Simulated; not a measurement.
## Two runs on Ti3Al

System: Ti3Al (4 atoms in the cell).
Method of run 1: DFT PBEsol, scalar-relativistic, plane waves, PAW, spin-polarised.

The structure derives from a Materials Project entry. Text and figures count atoms from 1; the logs count them from 0 in places.

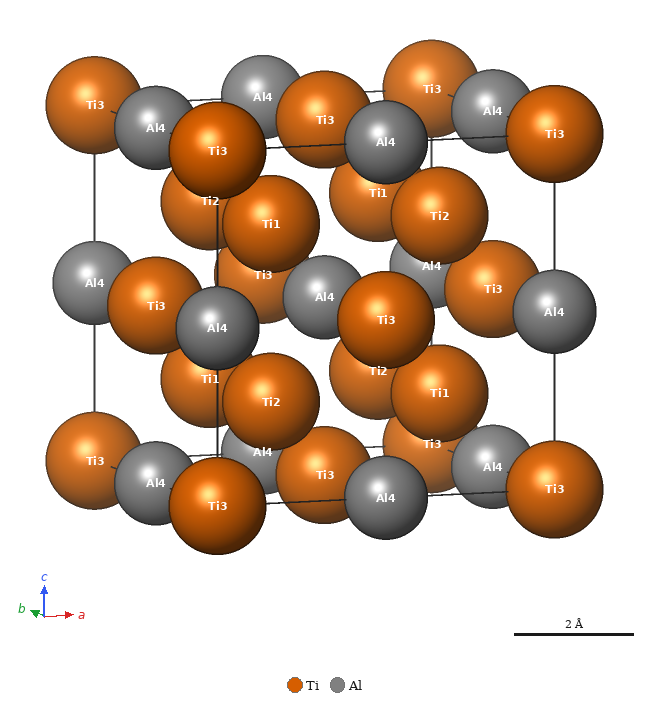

**Figure 1.** The structure (spheres-only view of the cell 4 times as large as that of the calculation, set on its symmetry axes, seen slightly off an axis; atoms are numbered from 1 in the order of the input). An atom can appear more than once, as a periodic image.

### Input, run 1
```yaml
crystal:
  lattice:
    - [0.0, 3.0319452339, 3.0319452339]
    - [3.0319452339, 0.0, 3.0319452339]
    - [3.0319452339, 3.0319452339, 0.0]
  atoms:
    - { symbol: Ti, position: [0.75, 0.75, 0.75], spin: 0.22 }
    - { symbol: Ti, position: [0.25, 0.25, 0.25], spin: 0.22 }
    - { symbol: Ti, position: [0.0, 0.0, 0.0], spin: 0.96 }
    - { symbol: Al, position: [0.5, 0.5, 0.5] }
basis:
  ecutwfc: 420
kpoints:
  mp_grid: { grid: [14, 14, 14] }
hamiltonian:
  xc: pbesol
scf:
  occupations: { method: gaussian, width: 0.15 }
output:
  forces: true
  stress: true
  eigenvalues: true
  populations: true
magnetization:
  spin_polarized: true
```

Command:
```bash
dft run input.yaml --threads 2 --pin off --max-ram 5120MiB --backend cpu --events-out ev --progress --plain --runs-dir out
```

Hardware: 2 threads of Arm Neoverse V2, 24 GiB of memory available, shared host.

### Output, shortened to warnings, some set-up lines, iterations and results (run 1)
```
Basis set: ecut = 420 eV, 1067 PW (Γ), exchange–correlation on 60×60×60 points (8 copies of the dense FFT grid, shifted against one another)
Symmetry: 48 space group operations
k-points: 104 of 2744
Initial density: superposition of atomic densities (chi_scale 0.1, normalization cell)
[...]
SCF iter   1: F=—  HF=-7946.557295 eV  |F-HF|=—  |Δ(HF+E_count)|=         —  Δρ=4.25e-2 (↑4.25e-2 ↓2.15e-2)  dr2=1.75e0  dr2_m=1.82e-1  M=0.591 μB ∫|m|=0.627 μB  β_m=0.30  …
SCF iter   2: F=—  HF=-7945.858284 eV  |F-HF|=—  |Δ(HF+E_count)|=   6.99e-1  Δρ=2.54e-2 (↑2.54e-2 ↓1.40e-2)  dr2=6.29e-1  dr2_m=6.91e-2  M=0.698 μB ∫|m|=0.726 μB  β_m=0.51  …
SCF iter   3: F=—  HF=-7946.105843 eV  |F-HF|=—  |Δ(HF+E_count)|=   2.48e-1  Δρ=5.47e-3 (↑5.47e-3 ↓5.07e-3)  dr2=7.18e-2  dr2_m=1.71e-3  M=0.846 μB ∫|m|=0.862 μB  β_m=0.75  …
SCF iter   4: F=—  HF=-7946.287731 eV  |F-HF|=—  |Δ(HF+E_count)|=   1.82e-1  Δρ=1.61e-3 (↑1.61e-3 ↓1.37e-3)  dr2=7.71e-3  dr2_m=1.13e-4  M=0.883 μB ∫|m|=0.896 μB  β_m=0.88  …
SCF iter   5: F=—  HF=-7946.282979 eV  |F-HF|=—  |Δ(HF+E_count)|=   4.75e-3  Δρ=9.69e-4 (↑7.98e-4 ↓9.69e-4)  dr2=1.95e-3  dr2_m=5.42e-5  M=0.916 μB ∫|m|=0.928 μB  β_m=0.85  …
SCF iter   6: F=—  HF=-7946.284069 eV  |F-HF|=—  |Δ(HF+E_count)|=   1.09e-3  Δρ=5.10e-4 (↑5.10e-4 ↓4.26e-4)  dr2=1.60e-4  dr2_m=5.91e-5  M=0.922 μB ∫|m|=0.936 μB  β_m=0.91  …
SCF iter   7: F=—  HF=-7946.284142 eV  |F-HF|=—  |Δ(HF+E_count)|=   7.32e-5  Δρ=3.36e-4 (↑3.36e-4 ↓2.49e-4)  dr2=5.26e-5  dr2_m=3.33e-5  M=0.932 μB ∫|m|=0.946 μB  β_m=0.96  …
SCF iter   8: F=—  HF=-7946.284201 eV  |F-HF|=—  |Δ(HF+E_count)|=   5.92e-5  Δρ=2.19e-4 (↑2.19e-4 ↓1.07e-4)  dr2=2.03e-5  dr2_m=1.20e-5  M=0.944 μB ∫|m|=0.959 μB  β_m=0.98  …
SCF iter   9: F=—  HF=-7946.284204 eV  |F-HF|=—  |Δ(HF+E_count)|=   2.40e-6  Δρ=6.37e-5 (↑5.04e-5 ↓6.37e-5)  dr2=4.80e-6  dr2_m=9.04e-7  M=0.955 μB ∫|m|=0.970 μB  β_m=0.99  …
SCF iter  10: F=—  HF=-7946.284207 eV  |F-HF|=—  |Δ(HF+E_count)|=   3.21e-6  Δρ=3.14e-5 (↑3.14e-5 ↓9.74e-6)  dr2=7.48e-7  dr2_m=1.53e-7  M=0.958 μB ∫|m|=0.973 μB  β_m=0.99  …
SCF iter  11: F=—  HF=-7946.284207 eV  |F-HF|=—  |Δ(HF+E_count)|=   9.80e-8  Δρ=1.24e-5 (↑1.24e-5 ↓7.20e-6)  dr2=2.90e-7  dr2_m=9.16e-9  M=0.959 μB ∫|m|=0.974 μB  β_m=1.00  …
SCF iter  12: F=—  HF=-7946.284207 eV  |F-HF|=—  |Δ(HF+E_count)|=   8.59e-8  Δρ=1.55e-6 (↑1.55e-6 ↓1.00e-6)  dr2=2.77e-9  dr2_m=4.28e-10  M=0.960 μB ∫|m|=0.975 μB  β_m=1.00  …
SCF iter  13: F=-7946.284207 eV  HF=-7946.284207 eV  |F-HF|=2.00e-11  |Δ(HF+E_count)|=  7.08e-10  Δρ=1.79e-7 (↑1.79e-7 ↓5.85e-8)  dr2=2.40e-11  dr2_m=5.13e-12  M=0.960 μB …
SCF 1 converged in 13 iterations: F = -7946.284207 eV  dr2 = 2.40e-11
SCF converged after 13 iterations
Magnetization: 0.9596 μB (19.9798 up, 19.0202 down)
Absolute magnetization: 0.9765 μB (∫|ρ↑−ρ↓|, with the PAW one-centre terms)
Spin contamination: 0.0270 ħ² per cell (⟨S²⟩ above its minimum at these occupations)
Per-site moments (μB) at R_I (Å): [(0.10574199975414345, 1.0831184081192278), (0.10574199975414349, 1.0831184081192278), (0.5050911929006289, 1.0831184081192278), (-0.004276308344075976, 1.0831184081192278)]
Free energy (F): -7946.284207 eV
Harris-Foulkes:  -7946.284207 eV  (|F-HF|=2.00e-11)
Internal energy: -7946.225767 eV  (E = F + TS)
E sigma→0 (E₀):  -7946.254987 eV
Entropy (-TS):   -0.058440 eV (-14.610 meV/atom)
Fermi energy:    14.767892 eV
--- Per-component energies (eV) ---
  E_band       = -370.690344
  E_kinetic    = 860.392483
  E_local      = -2520.180524  (includes V_loc(G=0)·N_el)
  E_nonlocal   = 42.700546
  E_hartree    = 1085.213893
  E_xc         = -336.296560
  E_vxc        = -402.635955  (∫ρ·V_xc dr)
  E_paw        = -3526.458843  (= ΣΔE_a)
  E_vpaw       = -521.395068  (= ΣTr[D̂ρ^β])
  E_aug_tail   = 0.000335  (compensation charges beyond the density's cutoff)
  E_ewald      = -3552.034388
  E_core_change = 0.437292  (= ΣΔE_core)
  E_smearing   = -0.058440  (= −TS)
  E_closure    = 0.000000  (closes the sum)
  Σ components = -7946.284207   (vs F -7946.284207, Δ=0.00e0)
--- Forces (eV/Å), atoms counted from 1 ---
  atom   1  Ti    -0.00000000     0.00000000    -0.00000000
  atom   2  Ti     0.00000000    -0.00000000     0.00000000
  atom   3  Ti    -0.00000000     0.00000000    -0.00000000
  atom   4  Al     0.00000000    -0.00000000     0.00000000
  max |Σ_I F_I| component: 1.85e-17 eV/Å
--- Stress (GPa, compression-positive) ---
       23.636036      -0.000000       0.000000
        0.000000      23.636036      -0.000000
       -0.000000       0.000000      23.636036
  P = ⅓ Tr σ = 23.6360 GPa (236.360 kbar)
--- Löwdin populations: 4 sites ---
  site symbol       q [e]    m [muB]
     0     Ti     11.6402     0.1174
     1     Ti     11.6402     0.1174
     2     Ti     11.7900     0.6732
     3     Al      3.6761     0.0147
  spilling = 0.006502 (of n_electrons = 39.000000)
```

For run 2 the input was changed thus:
```diff
-    - [0.0, 3.0319452339, 3.0319452339]
-    - [3.0319452339, 0.0, 3.0319452339]
+    - [0.0, 3.0319452339, 3.1915212988]
+    - [3.0319452339, 0.0, 3.1915212988]
```

Predict how the results change.

With the same functional and potentials, run 2 lies 85.6 meV per atom lower. The net moment of the cell goes from 0.96 to 1.11 μB. The pressure goes from 23.64 to 14.30 GPa. The volume per atom goes from 13.94 to 14.67 Å³. The SCF takes 12 iterations against 13. The irreducible k-points go from 104 to 244. The plane waves at Γ go from 1067 to 1147. On the same kind of shared host run 2 took about 2.2 times as long.

### Output, shortened to warnings, some set-up lines, iterations and results (run 2)
```
Basis set: ecut = 420 eV, 1147 PW (Γ), exchange–correlation on 60×60×60 points (8 copies of the dense FFT grid, shifted against one another)
Symmetry: 16 space group operations
k-points: 244 of 2744
Initial density: superposition of atomic densities (chi_scale 0.1, normalization cell)
[...]
SCF iter   1: F=—  HF=-7947.171937 eV  |F-HF|=—  |Δ(HF+E_count)|=         —  Δρ=4.18e-2 (↑4.18e-2 ↓2.10e-2)  dr2=1.80e0  dr2_m=1.84e-1  M=0.587 μB ∫|m|=0.624 μB  β_m=0.30  …
SCF iter   2: F=—  HF=-7946.389774 eV  |F-HF|=—  |Δ(HF+E_count)|=   7.82e-1  Δρ=2.49e-2 (↑2.49e-2 ↓1.35e-2)  dr2=6.40e-1  dr2_m=7.19e-2  M=0.687 μB ∫|m|=0.714 μB  β_m=0.51  …
SCF iter   3: F=—  HF=-7946.472298 eV  |F-HF|=—  |Δ(HF+E_count)|=   8.25e-2  Δρ=5.38e-3 (↑5.38e-3 ↓4.79e-3)  dr2=6.96e-2  dr2_m=1.66e-3  M=0.851 μB ∫|m|=0.866 μB  β_m=0.75  …
SCF iter   4: F=—  HF=-7946.629041 eV  |F-HF|=—  |Δ(HF+E_count)|=   1.57e-1  Δρ=1.98e-3 (↑1.98e-3 ↓1.48e-3)  dr2=7.48e-3  dr2_m=7.10e-4  M=0.946 μB ∫|m|=0.958 μB  β_m=0.88  …
SCF iter   5: F=—  HF=-7946.625260 eV  |F-HF|=—  |Δ(HF+E_count)|=   3.78e-3  Δρ=1.28e-3 (↑8.56e-4 ↓1.28e-3)  dr2=2.02e-3  dr2_m=2.85e-4  M=1.017 μB ∫|m|=1.030 μB  β_m=0.92  …
SCF iter   6: F=—  HF=-7946.626077 eV  |F-HF|=—  |Δ(HF+E_count)|=   8.16e-4  Δρ=1.09e-3 (↑1.09e-3 ↓6.40e-4)  dr2=6.73e-4  dr2_m=2.66e-4  M=1.039 μB ∫|m|=1.054 μB  β_m=0.93  …
SCF iter   7: F=—  HF=-7946.626320 eV  |F-HF|=—  |Δ(HF+E_count)|=   2.43e-4  Δρ=7.34e-4 (↑7.34e-4 ↓3.28e-4)  dr2=3.06e-4  dr2_m=1.25e-4  M=1.064 μB ∫|m|=1.079 μB  β_m=0.96  …
SCF iter   8: F=—  HF=-7946.626474 eV  |F-HF|=—  |Δ(HF+E_count)|=   1.54e-4  Δρ=2.88e-4 (↑2.88e-4 ↓1.45e-4)  dr2=3.73e-5  dr2_m=2.20e-5  M=1.092 μB ∫|m|=1.109 μB  β_m=0.98  …
SCF iter   9: F=—  HF=-7946.626476 eV  |F-HF|=—  |Δ(HF+E_count)|=   1.99e-6  Δρ=5.68e-5 (↑5.68e-5 ↓5.57e-5)  dr2=8.71e-6  dr2_m=3.17e-7  M=1.108 μB ∫|m|=1.125 μB  β_m=0.99  …
SCF iter  10: F=—  HF=-7946.626480 eV  |F-HF|=—  |Δ(HF+E_count)|=   3.79e-6  Δρ=2.50e-5 (↑2.50e-5 ↓1.15e-5)  dr2=2.86e-7  dr2_m=1.57e-7  M=1.110 μB ∫|m|=1.127 μB  β_m=1.00  …
SCF iter  11: F=—  HF=-7946.626480 eV  |F-HF|=—  |Δ(HF+E_count)|=   7.62e-9  Δρ=4.76e-6 (↑4.76e-6 ↓2.33e-6)  dr2=3.21e-8  dr2_m=3.30e-9  M=1.111 μB ∫|m|=1.129 μB  β_m=0.97  …
SCF iter  12: F=-7946.626480 eV  HF=-7946.626480 eV  |F-HF|=4.53e-9  |Δ(HF+E_count)|=   4.65e-9  Δρ=1.40e-6 (↑1.40e-6 ↓8.56e-7)  dr2=4.93e-9  dr2_m=7.26e-11  M=1.111 μB …
SCF 1 converged in 12 iterations: F = -7946.626480 eV  dr2 = 4.93e-9
SCF converged after 12 iterations
Magnetization: 1.1114 μB (20.0557 up, 18.9443 down)
Absolute magnetization: 1.1302 μB (∫|ρ↑−ρ↓|, with the PAW one-centre terms)
Spin contamination: 0.0327 ħ² per cell (⟨S²⟩ above its minimum at these occupations)
Per-site moments (μB) at R_I (Å): [(0.12392232854384226, 1.1024480587916554), (0.12392232854384223, 1.1024480587916554), (0.583758068087652, 1.1024480587916554), (-0.005168384522841827, 1.1024480587916554)]
Free energy (F): -7946.626480 eV
Harris-Foulkes:  -7946.626480 eV  (|F-HF|=4.53e-9)
Internal energy: -7946.566217 eV  (E = F + TS)
E sigma→0 (E₀):  -7946.596349 eV
Entropy (-TS):   -0.060263 eV (-15.066 meV/atom)
Fermi energy:    13.940709 eV
--- Per-component energies (eV) ---
  E_band       = -404.946311
  E_kinetic    = 854.605463
  E_local      = -2602.392335  (includes V_loc(G=0)·N_el)
  E_nonlocal   = 41.799491
  E_hartree    = 1110.519429
  E_xc         = -334.410724
  E_vxc        = -400.147632  (∫ρ·V_xc dr)
  E_paw        = -3525.439165  (= ΣΔE_a)
  E_vpaw       = -519.849199  (= ΣTr[D̂ρ^β])
  E_aug_tail   = 0.000327  (compensation charges beyond the density's cutoff)
  E_ewald      = -3491.685996
  E_core_change = 0.437292  (= ΣΔE_core)
  E_smearing   = -0.060263  (= −TS)
  E_closure    = -0.000000  (closes the sum)
  Σ components = -7946.626480   (vs F -7946.626480, Δ=0.00e0)
--- Forces (eV/Å), atoms counted from 1 ---
  atom   1  Ti     0.00000000    -0.00000000     0.00000000
  atom   2  Ti     0.00000000     0.00000000     0.00000000
  atom   3  Ti    -0.00000000    -0.00000000     0.00000000
  atom   4  Al     0.00000000     0.00000000     0.00000000
  max |Σ_I F_I| component: 5.55e-17 eV/Å
--- Stress (GPa, compression-positive) ---
       14.324804       0.000000       0.000000
        0.000000      14.324804       0.000000
        0.000000       0.000000      14.247244
  P = ⅓ Tr σ = 14.2990 GPa (142.990 kbar)
--- Löwdin populations: 4 sites ---
  site symbol       q [e]    m [muB]
     0     Ti     11.6160     0.1381
     1     Ti     11.6160     0.1381
     2     Ti     11.7704     0.7739
     3     Al      3.7286     0.0160
  spilling = 0.006896 (of n_electrons = 39.000000)
```

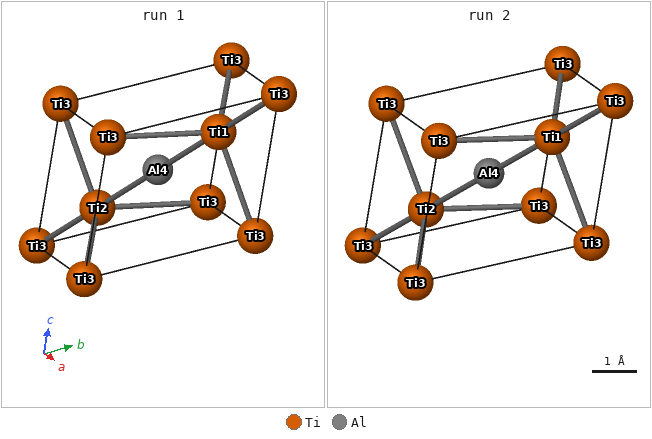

**Figure 2.** The two input geometries at one scale (ball-and-stick view of the cell of the calculation, seen slightly off an axis). No atom moves by more than 0.005 Å relative to the cell. Cell: a = b 4.288 → 4.402 Å (+2.7 %), c stays at 4.288 Å, α 60.0° → 60.9°, β 60.0° → 60.9°, γ 60.0° → 58.3°. Volume +5.3 %. Among the contacts that change: Ti1–Al4 2.626 → 2.673 Å, Ti1–Ti3 2.626 → 2.673 Å.

### The two runs side by side

| quantity | run 1 | run 2 |
| --- | --- | --- |
| outcome | converged | converged |
| free energy per atom (eV) | −1986.5711 | −1986.6566 |
| energy per atom, smearing taken to zero (eV) | −1986.5637 | −1986.6491 |
| gap on the mesh (eV) | 0.00 | 0.00 |
| net moment of the cell (μB) | 0.96 | 1.11 |
| absolute moment of the cell (μB) | 0.98 | 1.13 |
| pressure (GPa) | 23.64 | 14.30 |
| volume per atom (Å³) | 13.94 | 14.67 |
| largest force (eV/Å) | 0.000 | 0.000 |
| SCF iterations | 13 | 12 |
| irreducible k-points | 104 | 244 |
| plane waves at Γ | 1067 | 1147 |
| wall time (shared host) | 12 s | 26 s |

For run 1: The cell is under a pressure of 24 GPa at this level, so it is not at its equilibrium volume. For run 2: The cell is under a pressure of 14.3 GPa at this level, so it is not at its equilibrium volume.
